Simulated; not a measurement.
# GdSi2Rh2: parallel and opposed starts

Wanted: the moments of GdSi2Rh2 and the energy of each order that was tried.

Program: an electronic-structure code. Level of theory: LDA with U = 6 eV on Gd f; plane-wave spin-polarised DFT, collinear, default PAW files, self-consistent single point. Results are calculated unless marked as measured.

## 1. Set-up

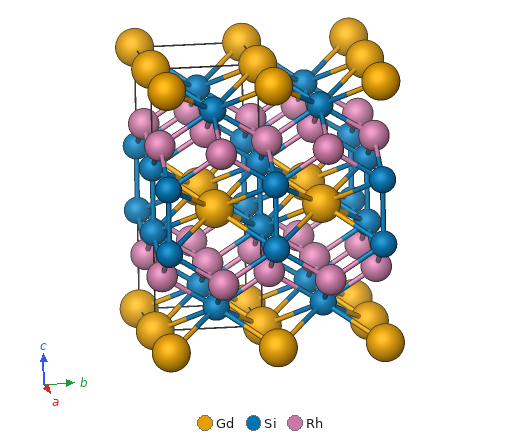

The cell as given, slightly off an axis (gadolinium orange, silicon blue, rhodium pink). 2×2×1 cells are drawn. This picture shows the conventional cell, with its axes. Some periodic images of atoms are drawn too.

## 2. Start 1: ferro +

The first start has every moment pointing the same way.

Input file input.yaml:

```yaml
crystal:
  lattice:
    - [-2.02712119, 2.02712119, 5.00636848]
    - [2.02712119, -2.02712119, 5.00636848]
    - [2.02712119, 2.02712119, -5.00636848]
  atoms:
    - { symbol: Gd, position: [0.0, 0.0, 0.0], spin: 7.0 }
    - { symbol: Si, position: [0.62313372, 0.62313372, 0.0] }
    - { symbol: Si, position: [0.37686628, 0.37686628, 0.0] }
    - { symbol: Rh, position: [0.75, 0.25, 0.5] }
    - { symbol: Rh, position: [0.25, 0.75, 0.5] }
magnetization:
  spin_polarized: true
kpoints:
  mp_grid: { grid: [14, 14, 14] }
hamiltonian:
  xc: lda
  hubbard: { sites: [{ species: Gd, l: f, u_eff: 6.0 }] }
scf:
  occupations: { method: fermi_dirac, width: 0.05 }
checkpoint:
  write: ground.run
  compress: false
  write_wavefunctions: false
  write_every: 100000
```

On the command line:

```sh
> dft run input.yaml --threads 4 --pin off --max-ram 8192MiB --backend cpu --events-out ev --progress --plain --runs-dir out
```

Numbers of over 12 decimals in the logs are rounded to 6 here.

The program printed:

```text
basis.fft_grid_basis auto: the FFT boxes are laid along the combinations [[1, 0, 1], [0, 1, 1], [0, 0, 1]] of the cell's own vectors, 4.054, 4.054 and 5.769 Å long. The dense box has 30×30×40 points. Along the cell's own vectors, as sized, it would have 40×40×40, 1.78 times as many. Of the 16 symmetry operations that the crystal satisfies within crystal.symmetry.tolerance (time reversal apart; of a slab, those that k [...]
Gd: projections on atomic orbitals take those of the free atom [Kr 4d10] 4f7 5s2 5p6 5d1 6s2, of charge +0.00 (hamiltonian.pseudopotentials.projection_atoms); the dataset's partial waves leave at most 2.5e-4 of an orbital's norm unspanned inside its sphere
Si: projections on atomic orbitals take those of the free atom [Ne] 3s2 3p2, of charge +0.00 (hamiltonian.pseudopotentials.projection_atoms); the dataset's partial waves leave at most 6.1e-8 of an orbital's norm unspanned inside its sphere
Rh: projections on atomic orbitals take those of the free atom [Ar 3d10] 4s2 4p6 4d8 5s1, of charge +0.00 (hamiltonian.pseudopotentials.projection_atoms); the dataset's partial waves leave at most 8.9e-6 of an orbital's norm unspanned inside its sphere
Engine: dft, aarch64-unknown-linux-gnu
Pseudopotentials: kind: paw
Pseudopotential: Gd, paw, valence charge 18, recommended cutoff 420 eV (normal), Gd.paw
Pseudopotential: Si, paw, valence charge 4, recommended cutoff 420 eV (normal), Si.paw
Pseudopotential: Rh, paw, valence charge 17, recommended cutoff 420 eV (normal), Rh.paw
Functional definition: SPW92
  exchange = slater_x
  correlation = pw_c
Crystal: 5 atoms, lattice volume = 82.289 Å³
Basis set: ecut = 420 eV, 1629 PW (Γ), FFT grids on a1+a3, a2+a3, a3
Bands: 41, of which v1, the nominal top of the filled ones, is band 30 counted from 1 (29 counted from 0)
Symmetry: 16 space group operations
Space group: I4/mmm (ITA 139), of the structure as read, at distance tolerance 4.3e-5 Å
Magnetic group: BNS 139.531 (UNI 1191), of the structure as read, at distance tolerance 4.3e-5 Å
k-points: 244 of 2744
Non-local potential: Gd, projectors of the file, l = 0: 3, l = 1: 2, l = 2: 2, l = 3: 3
Non-local potential: Si, projectors of the file, l = 0: 2, l = 1: 2, l = 2: 2
Non-local potential: Rh, projectors of the file, l = 0: 3, l = 1: 2, l = 2: 2, l = 3: 1
PAW form: soft (Blöchl's): semilocal exchange-correlation on the pseudo side does not see the compensation charge
PAW frozen core: Gd, regenerated for the run's functional, and the local potential with it (the file was generated under x = pbe(κ = 0.804, μ = 0.219515), c = pbe(β = 0.066725))
PAW frozen core: Si, regenerated for the run's functional, and the local potential with it (the file was generated under x = pbe(κ = 0.804, μ = 0.219515), c = pbe(β = 0.066725))
PAW frozen core: Rh, regenerated for the run's functional, and the local potential with it (the file was generated under x = pbe(κ = 0.804, μ = 0.219515), c = pbe(β = 0.066725))
PAW one-centre angular grid: Gd, 590 points (default); XC on 64 Gauss nodes
PAW one-centre angular grid: Si, 110 points (default); XC on 64 Gauss nodes
PAW one-centre angular grid: Rh, 590 points (default); XC on 64 Gauss nodes
Initial density: superposition of atomic densities (chi_scale 0.1, normalization cell, long waves kept (reshape's long-wave potential 0.00 eV rms))
Starting moments: Σ|m| = 7 μB on 1 of 5 sites
Initial wavefunctions: pseudopotential atomic-orbital guess
Functional: x = slater, c = lda
SCF iter   1: F=—  HF=-22913.107358 eV  |F-HF|=—  |Δ(HF+E_count)|=         —  Δρ=9.45e-2 (↑9.45e-2 ↓9.45e-2)  dr2=4.80e1  dr2_m=1.74e-1  M=7.041 μB ∫|m|=7.124 μB  β_m=0.30  ethr=3.10e-3  ⟨swp⟩=6.4  Hψ=77902  notcnv=0
Mixer restart at iter 1: flushing history
preconditioner: auto → Kerker (q_TF=auto, 2.588 Å⁻¹)  [metal: Δε(μ)=0.002 eV  Ē_g=9.650 eV  σ=0.050 eV  W_gap=0.01  n_scr=32 (ndim 8)  ℏωp=26.5 eV  f_vac=0.000  D(μ)=3.58/eV (n_scr^D=32)]
spin=Collinear: Kerker preconditioning applied to the charge; magnetization (m = ρ↑ − ρ↓) channel mixes plain (no charge-response kernel on spin).
SCF iter   2: F=—  HF=-22906.813253 eV  |F-HF|=—  |Δ(HF+E_count)|=    6.29e0  Δρ=3.61e-2 (↑3.05e-2 ↓3.61e-2)  dr2=4.05e0  dr2_m=1.62e-1  M=7.101 μB ∫|m|=7.147 μB  β_m=0.36  ethr=3.10e-3  ⟨swp⟩=3.1  Hψ=46242  notcnv=0  defer=668
SCF iter   3: F=—  HF=-22906.542790 eV  |F-HF|=—  |Δ(HF+E_count)|=   2.70e-1  Δρ=1.96e-2 (↑1.19e-2 ↓1.96e-2)  dr2=2.17e-1  dr2_m=1.02e-1  M=7.174 μB ∫|m|=7.209 μB  β_m=0.68  ethr=3.10e-3  ⟨swp⟩=2.6  Hψ=35702  notcnv=0  defer=619
SCF iter   4: F=—  HF=-22907.056996 eV  |F-HF|=—  |Δ(HF+E_count)|=   5.14e-1  Δρ=5.35e-3 (↑4.32e-3 ↓5.35e-3)  dr2=7.96e-2  dr2_m=3.19e-4  M=7.219 μB ∫|m|=7.260 μB  β_m=0.62  ethr=3.62e-4  ⟨swp⟩=2.7  Hψ=41171  notcnv=0  defer=619
SCF iter   5: F=—  HF=-22907.044330 eV  |F-HF|=—  |Δ(HF+E_count)|=   1.27e-2  Δρ=1.81e-3 (↑1.81e-3 ↓1.63e-3)  dr2=1.26e-2  dr2_m=1.88e-5  M=7.227 μB ∫|m|=7.272 μB  β_m=0.81  ethr=1.33e-4  ⟨swp⟩=3.0  Hψ=38724  notcnv=0  defer=619
SCF iter   6: F=—  HF=-22907.040406 eV  |F-HF|=—  |Δ(HF+E_count)|=   3.92e-3  Δρ=5.02e-4 (↑4.89e-4 ↓5.02e-4)  dr2=1.55e-3  dr2_m=4.70e-6  M=7.227 μB ∫|m|=7.274 μB  β_m=0.82  ethr=2.10e-5  ⟨swp⟩=2.6  Hψ=34354  notcnv=0  defer=610
SCF iter   7: F=—  HF=-22907.039995 eV  |F-HF|=—  |Δ(HF+E_count)|=   4.10e-4  Δρ=1.70e-4 (↑1.41e-4 ↓1.70e-4)  dr2=1.16e-4  dr2_m=4.73e-7  M=7.228 μB ∫|m|=7.275 μB  β_m=0.91  ethr=2.58e-6  ⟨swp⟩=2.0  Hψ=32910  notcnv=0  defer=610
SCF iter   8: F=—  HF=-22907.039979 eV  |F-HF|=—  |Δ(HF+E_count)|=   1.67e-5  Δρ=5.20e-5 (↑4.86e-5 ↓5.20e-5)  dr2=5.40e-6  dr2_m=4.85e-8  M=7.229 μB ∫|m|=7.276 μB  β_m=0.95  ethr=1.94e-7  ⟨swp⟩=2.0  Hψ=30724  notcnv=0  defer=610
SCF iter   9: F=—  HF=-22907.039977 eV  |F-HF|=—  |Δ(HF+E_count)|=   1.25e-6  Δρ=1.43e-5 (↑1.35e-5 ↓1.43e-5)  dr2=8.46e-7  dr2_m=4.74e-10  M=7.229 μB ∫|m|=7.276 μB  β_m=0.98  ethr=9.00e-9  ⟨swp⟩=2.0  Hψ=29284  notcnv=0  defer=610
SCF iter  10: F=-22907.039977 eV  HF=-22907.039977 eV  |F-HF|=4.47e-8  |Δ(HF+E_count)|=   4.14e-8  Δρ=4.57e-6 (↑3.74e-6 ↓4.57e-6)  dr2=6.83e-8  dr2_m=2.75e-9  M=7.229 μB ∫|m|=7.276 μB  ethr=1.67e-10  ⟨swp⟩=2.0  Hψ=56628  notcnv=0
SCF 1 converged in 10 iterations: F = -22907.039977 eV  dr2 = 6.83e-8
  greatest PAW one-centre occupation: 1.000 electrons in one spin orbital (limit 2), on the Rh atom at site 4 (counted from 0), in its partial waves of l = 0
SCF converged after 10 iterations
Magnetization: 7.2289 μB (33.6144 up, 26.3856 down)
Absolute magnetization: 7.2756 μB (∫|ρ↑−ρ↓|, with the PAW one-centre terms)
Spin contamination: 0.0240 ħ² per cell (⟨S²⟩ above its minimum at these occupations)
Per-site moments (μB) at R_I (Å): [(7.086899, 1.287271), (-0.00296544, 0.986800), (-0.00296544, 0.986800), (0.00509229, 0.986800), (0.00509229, 0.986800)]
Free energy (F): -22907.039977 eV
Harris-Foulkes:  -22907.039977 eV  (|F-HF|=4.47e-8)
Internal energy: -22907.021855 eV  (E = F + TS)
E sigma→0 (E₀):  -22907.030916 eV
Entropy (-TS):   -0.018122 eV (-3.624 meV/atom)
Fermi energy:    15.858927 eV
--- Per-component energies (eV) ---
  E_band       = -307.831176
  E_kinetic    = 1644.034862
  E_local      = -6506.500416  (includes V_loc(G=0)·N_el)
  E_nonlocal   = 1063.678938
  E_hartree    = 2542.394514
  E_xc         = -788.748407
  E_vxc        = -911.629875  (∫ρ·V_xc dr)
  E_hubbard    = 0.086547  (on-site DFT+U / exact-exchange correction)
  E_vhub       = -20.888650  (the Hubbard potential's part of the band-sum identity)
  E_paw        = -14144.398519  (= ΣΔE_a)
  E_vpaw       = -661.319401  (= ΣTr[D̂ρ^β])
  E_aug_tail   = 0.001576  (compensation charges beyond the density's cutoff)
  E_ewald      = -6720.263611
  E_core_change = 2.692659  (= ΣΔE_core)
  E_smearing   = -0.018122  (= −TS)
  E_closure    = 0.000000  (closes the sum)
  Σ components = -22907.039977   (vs F -22907.039977, Δ=0.00e0)
Occupation matrices written to <dir>
```

Elapsed: 32 s, on 4 threads of Arm Neoverse V2, shared host; peak memory 1.6 GiB.

Site moment by atom:

| atom | site moment (μB) |
| --- | --- |
| Gd1 | 7.09 |
| Si2 | 0.00 |
| Si3 | 0.00 |
| Rh4 | 0.01 |
| Rh5 | 0.01 |

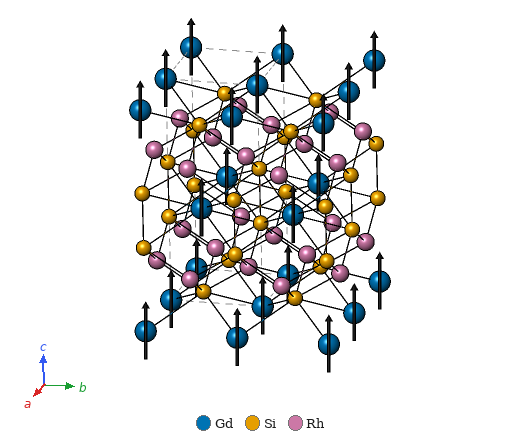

Site moment as arrows, the longest 7.09 μB. Up and down stand for the sign. Arrows give size and sign along the axis of quantisation, drawn up and down the page. 2×2×1 conventional cells are drawn. Some periodic images of atoms are drawn too.

The run ends ferromagnetic, with moments up to 7.09 μB.

## 3. Run 2 (antiferro q=(0,0,1/2) +−)

Wavevectors q are in fractions of the reciprocal vectors of the first cell as typed.

Now an order with opposed moments, at the same cutoff and smearing.

The cell is doubled to 10 atoms to hold this order.

input.yaml, the sections that differ from step 2:

```yaml
crystal:
  lattice:
    - [-2.02712119, 2.02712119, 5.00636848]
    - [2.02712119, -2.02712119, 5.00636848]
    - [4.05424238, 4.05424238, -10.01273696]
  atoms:
    - { symbol: Gd, position: [0.0, 0.0, 0.0], spin: 7.0 }
    - { symbol: Gd, position: [0.0, 0.0, 0.5], spin: -7.0 }
    - { symbol: Si, position: [0.62313372, 0.62313372, 0.0] }
    - { symbol: Si, position: [0.62313372, 0.62313372, 0.5] }
    - { symbol: Si, position: [0.37686628, 0.37686628, 0.0] }
    - { symbol: Si, position: [0.37686628, 0.37686628, 0.5] }
    - { symbol: Rh, position: [0.75, 0.25, 0.25] }
    - { symbol: Rh, position: [0.75, 0.25, 0.75] }
    - { symbol: Rh, position: [0.25, 0.75, 0.25] }
    - { symbol: Rh, position: [0.25, 0.75, 0.75] }
kpoints:
  mp_grid: { grid: [14, 14, 7] }
output:
  write_density: true
  write_potential: true
  elf: true
  volumetric_format: npy
# magnetization, hamiltonian, scf, checkpoint: as in step 2
```

The program printed:

```text
[...]
Crystal: 10 atoms, lattice volume = 164.578 Å³
Basis set: ecut = 420 eV, 3243 PW (Γ), FFT grids on a1−a2, a2, a1+a2+a3
Bands: 81, of which v1, the nominal top of the filled ones, is band 60 counted from 1 (59 counted from 0)
Symmetry: 8 space group operations
[...]
k-points: 228 of 1372
[...]
Starting moments: Σ|m| = 14 μB on 2 of 10 sites
Starting magnetic order: antiferromagnet; a translation exchanges its spin sublattices: spin-degenerate at every k-point
[...]
SCF iter   1: F=—  HF=-45826.237966 eV  |F-HF|=—  |Δ(HF+E_count)|=         —  Δρ=9.45e-2 (↑9.45e-2 ↓9.45e-2)  dr2=9.61e1  dr2_m=3.55e-1  M=0.000 μB ∫|m|=14.398 μB  β_m=0.30  ethr=3.10e-3  ⟨swp⟩=6.0  Hψ=71724  notcnv=0  defer=189
[...]
SCF iter  11: F=-45814.090327 eV  HF=-45814.090327 eV  |F-HF|=3.48e-9  |Δ(HF+E_count)|=   1.03e-8  Δρ=8.20e-7 (↑8.20e-7 ↓8.20e-7)  dr2=6.23e-9  dr2_m=9.31e-12  M=0.000 μB ∫|m|=14.661 μB  ethr=8.33e-11  ⟨swp⟩=10.5  Hψ=84751  notcnv=0
SCF 1 converged in 11 iterations: F = -45814.090327 eV  dr2 = 6.23e-9
[...]
SCF converged after 11 iterations
Magnetization: 0.0000 μB (60.0000 up, 60.0000 down)
Absolute magnetization: 14.6595 μB (∫|ρ↑−ρ↓|, with the PAW one-centre terms)
[...]
Per-site moments (μB) at R_I (Å): [(7.099873, 1.287271), (-7.099873, 1.287271), (-0.000310826, 0.986800), (0.000310826, 0.986800), (-0.000310826, 0.986800), (0.000310826, 0.986800), (1.0183858635559443e-16, 0.986800), (-6.040171472357936e-17, 0.986800), (-1.3465665621255814e-16, 0.986800), (1.8303157471553318e-16, 0.986800)]
Free energy (F): -45814.090327 eV
[...]
Internal energy: -45814.054769 eV  (E = F + TS)
E sigma→0 (E₀):  -45814.072548 eV
Entropy (-TS):   -0.035558 eV (-3.556 meV/atom)
Fermi energy:    15.862364 eV
[...]
--- Band table (eV; the first three rows and the last of 456) ---
  k-point 0 ↑: bands = [... 56 lower, 14.4142, 14.5693, 14.9335, 14.9658, 15.2660, 15.8129, 16.3938, 16.6020, ... 17 higher]
  k-point 1 ↑: bands = [... 56 lower, 14.4676, 14.5996, 14.6318, 14.9728, 15.2396, 16.0291, 16.4248, 16.5999, ... 17 higher]
  k-point 2 ↑: bands = [... 56 lower, 14.2112, 14.3814, 14.8794, 15.0189, 15.1859, 16.2930, 16.2990, 16.5151, ... 17 higher]
  k-point 227 ↓: bands = [... 56 lower, 13.9982, 15.9293, 16.3501, 16.3904, 16.4585, 16.7698, 17.3720, 17.6520, ... 17 higher]
Occupation matrices written to <dir>
```

Elapsed: 97 s, on 4 threads; peak memory 4.4 GiB.

Site moment by atom:

| atom | site moment (μB) |
| --- | --- |
| Gd1 | 7.10 |
| Gd2 | -7.10 |
| Si3 | 0.00 |
| Si4 | 0.00 |
| Si5 | 0.00 |
| Si6 | 0.00 |
| Rh7 | 0.00 |
| Rh8 | 0.00 |
| Rh9 | 0.00 |
| Rh10 | 0.00 |

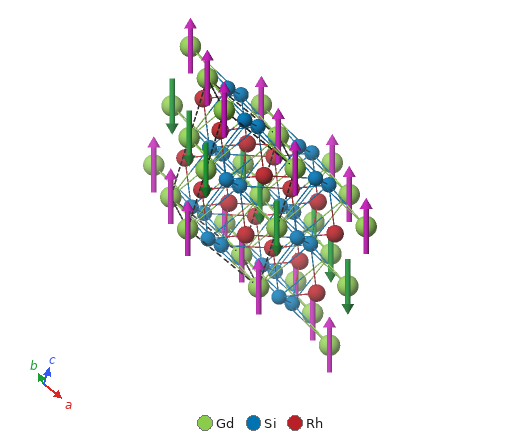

Site moment as arrows, the longest 7.10 μB. Up and down stand for the sign. Arrows give size and sign along the axis of quantisation, drawn up and down the page. The two directions have two colours. Bonds to atoms that aren't drawn are left out. 2×2×1 cells are drawn. Some periodic images of atoms are drawn too.

The run ends antiferromagnetic, with moments up to 7.10 μB, 1.04 meV an atom below the first run in free energy.

## 4. Start 3: antiferro q=(1/2,1/2,1/2) +−

The density is converged from the given moments; the state reached depends on that start.

The cell is doubled to 10 atoms to hold this order.

This run holds the same structure in another cell (a 5.769 → 11.538 Å, b 5.769 → 10.013 Å, c 11.538 → 4.054 Å, α 138.9 → 90.0°, β 138.9 → 69.4°, γ 59.6 → 29.8°).

input.yaml, the sections that differ from step 3:

```yaml
crystal:
  lattice:
    - [-4.05424238, 4.05424238, 10.01273696]
    - [0.0, 0.0, 10.01273696]
    - [0.0, 4.05424238, 0.0]
  atoms:
    - { symbol: Gd, position: [0.0, 0.0, 0.0], spin: 7.0 }
    - { symbol: Gd, position: [0.5, 0.0, 0.0], spin: -7.0 }
    - { symbol: Si, position: [0.0, 0.62313372, 0.0] }
    - { symbol: Si, position: [0.5, 0.62313372, 0.0] }
    - { symbol: Si, position: [0.0, 0.37686628, 0.0] }
    - { symbol: Si, position: [0.5, 0.37686628, 0.0] }
    - { symbol: Rh, position: [0.0, 0.25, 0.5] }
    - { symbol: Rh, position: [0.5, 0.25, 0.5] }
    - { symbol: Rh, position: [0.5, 0.75, 0.5] }
    - { symbol: Rh, position: [0.0, 0.75, 0.5] }
kpoints:
  mp_grid: { grid: [7, 14, 14] }
# magnetization, hamiltonian, scf, checkpoint: as in step 3
# output: removed
```

The program printed:

```text
[...]
Crystal: 10 atoms, lattice volume = 164.578 Å³
Basis set: ecut = 420 eV, 3249 PW (Γ), FFT grids on a1−a2−a3, a2, a3
Bands: 81, of which v1, the nominal top of the filled ones, is band 60 counted from 1 (59 counted from 0)
Symmetry: 16 space group operations
[...]
k-points: 144 of 1372
[...]
Starting moments: Σ|m| = 14 μB on 2 of 10 sites
[...]
Free energy (F): -45814.099406 eV
[...]
Internal energy: -45814.065317 eV  (E = F + TS)
E sigma→0 (E₀):  -45814.082361 eV
Entropy (-TS):   -0.034089 eV (-3.409 meV/atom)
Fermi energy:    15.852853 eV
[...]
Occupation matrices written to <dir>
[key lines of the parts left out:]
SCF converged after 11 iterations
Magnetization: 0.0000 μB (60.0000 up, 60.0000 down)
```

The job ended after 57 s (4 threads; peak memory 3 GiB; 3.7 min of CPU time).

Site moment by atom:

| atom | site moment (μB) |
| --- | --- |
| Gd1 | 7.11 |
| Gd2 | -7.11 |
| Si3 | 0.00 |
| Si4 | 0.00 |
| Si5 | 0.00 |
| Si6 | 0.00 |
| Rh7 | 0.00 |
| Rh8 | 0.00 |
| Rh9 | 0.00 |
| Rh10 | 0.00 |

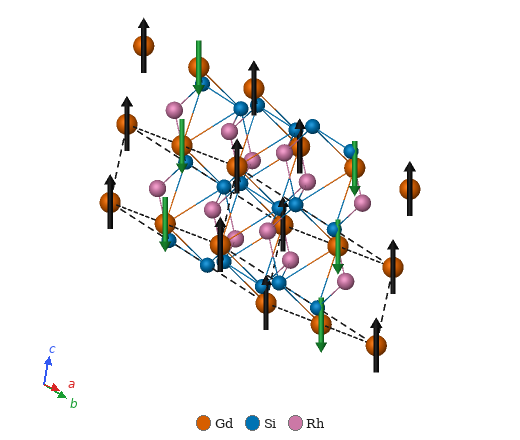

Site moment as arrows, the longest 7.11 μB. Up and down stand for the sign. Arrows give size and sign along the axis of quantisation, drawn up and down the page. The two directions have two colours. Bonds to atoms that aren't drawn are left out. 1×1×2 cells are drawn. Some periodic images of atoms are drawn too.

The run ends antiferromagnetic, with moments up to 7.11 μB, 1.95 meV an atom below the first run in free energy.

## 5. Start 4: antiferro q=(0,1/2,0) +−

The density is converged from the given moments; the state reached depends on that start.

The cell is doubled to 10 atoms to hold this order.

This run holds the same structure in another cell (a 11.538 → 5.769 Å, b 10.013 → 11.538 Å, c 4.054 → 5.769 Å, α 90.0 → 138.9°, β 69.4 → 138.9°, γ 29.8 → 59.6°).

input.yaml, the sections that differ from step 4:

```yaml
crystal:
  lattice:
    - [-2.02712119, 2.02712119, 5.00636848]
    - [4.05424238, -4.05424238, 10.01273696]
    - [2.02712119, 2.02712119, -5.00636848]
  atoms:
    - { symbol: Gd, position: [0.0, 0.0, 0.0], spin: 7.0 }
    - { symbol: Gd, position: [0.0, 0.5, 0.0], spin: -7.0 }
    - { symbol: Si, position: [0.62313372, 0.31156686, 0.0] }
    - { symbol: Si, position: [0.62313372, 0.81156686, 0.0] }
    - { symbol: Si, position: [0.37686628, 0.18843314, 0.0] }
    - { symbol: Si, position: [0.37686628, 0.68843314, 0.0] }
    - { symbol: Rh, position: [0.75, 0.125, 0.5] }
    - { symbol: Rh, position: [0.75, 0.625, 0.5] }
    - { symbol: Rh, position: [0.25, 0.375, 0.5] }
    - { symbol: Rh, position: [0.25, 0.875, 0.5] }
kpoints:
  mp_grid: { grid: [14, 7, 14] }
# magnetization, hamiltonian, scf, checkpoint: as in step 4
```

The program printed:

```text
[...]
Crystal: 10 atoms, lattice volume = 164.578 Å³
Basis set: ecut = 420 eV, 3227 PW (Γ), FFT grids on a1+a3, a2+2a3, a3
Bands: 81, of which v1, the nominal top of the filled ones, is band 60 counted from 1 (59 counted from 0)
Symmetry: 4 space group operations
[...]
k-points: 372 of 1372
[...]
Starting moments: Σ|m| = 14 μB on 2 of 10 sites
[...]
Free energy (F): -45814.076078 eV
[...]
Internal energy: -45814.035275 eV  (E = F + TS)
E sigma→0 (E₀):  -45814.055677 eV
Entropy (-TS):   -0.040804 eV (-4.080 meV/atom)
Fermi energy:    15.846135 eV
[...]
Occupation matrices written to <dir>
[key lines of the parts left out:]
SCF converged after 11 iterations
Magnetization: 0.0000 μB (60.0000 up, 60.0000 down)
```

It took 2.3 min on 4 threads; peak memory 6 GiB.

The run ends antiferromagnetic, with moments up to 7.08 μB, 0.388 meV an atom above the first run in free energy.

## 6. The states side by side

Lowest of the starts tried; no proof of the ground state. Ranking, by row:

| typed order | final state | order kept | energy over the lowest (meV an atom) | energy (meV a magnetic atom) | largest moment (μB) | net moment (μB a cell) | atoms |
| --- | --- | --- | --- | --- | --- | --- | --- |
| antiferro q=(1/2,1/2,1/2) +- | antiferromagnetic | yes | 0 | 0 | 7.11 | 0 | 10 |
| antiferro q=(0,0,1/2) +- | antiferromagnetic | yes | 0.908 | 4.539 | 7.1 | 0 | 10 |
| ferro + | ferromagnetic | yes | 1.945 | 9.726 | 7.087 | 7.229 | 5 |
| antiferro q=(0,1/2,0) +- | antiferromagnetic | yes | 2.333 | 11.66 | 7.078 | 0 | 10 |

## 7. What came out

| Property | Result |
| --- | --- |
| lowest state found | antiferromagnetic (typed antiferro q=(1/2,1/2,1/2) +−) |
| largest site moment in that state | 7.11 μB |
| net moment a cell in that state | 0 μB |
| next state | antiferromagnetic, 4.54 meV a magnetic atom higher |

What this shows: Of the runs that finished, the antiferromagnetic state from the start «antiferro q=(1/2,1/2,1/2) +−» lies lowest, with moments up to 7.11 μB, 4.5 meV a magnetic atom below the next, another antiferromagnetic state. The moments on Gd change by no more than 1 % between the orders, so they keep their size.

**Limits.** Only free energies at a smearing of 0.05 eV are compared; with states at the Fermi level the differences shift at zero width. Only 4 distinct collinear end states were compared; further patterns, canted and longer-period orders are not in the ranking. The cell is a computed entry of a database, at its computed volume; whether it is the phase that this substance takes at low temperature was not checked, so the results belong to this structure alone. The 4f shell is half filled, so it carries no orbital moment to first order.

[Logs and program files are shortened in this print: banners, set-up blocks, solver, clock and traceback lines can be left out without a mark of their own.]

[Logs are printed without paths, hosts, clocks, repeated set-up lines and the standing remarks that a program may print on its own settings, such as how far it seeks lower states.]

[Hosts, paths, dates, database ids (printed as entryN), source tags and the programs' standing remarks are cut or masked in the printed files.]

[Where a cell is said to come from a database of computed structures, the database is the Materials Project.]
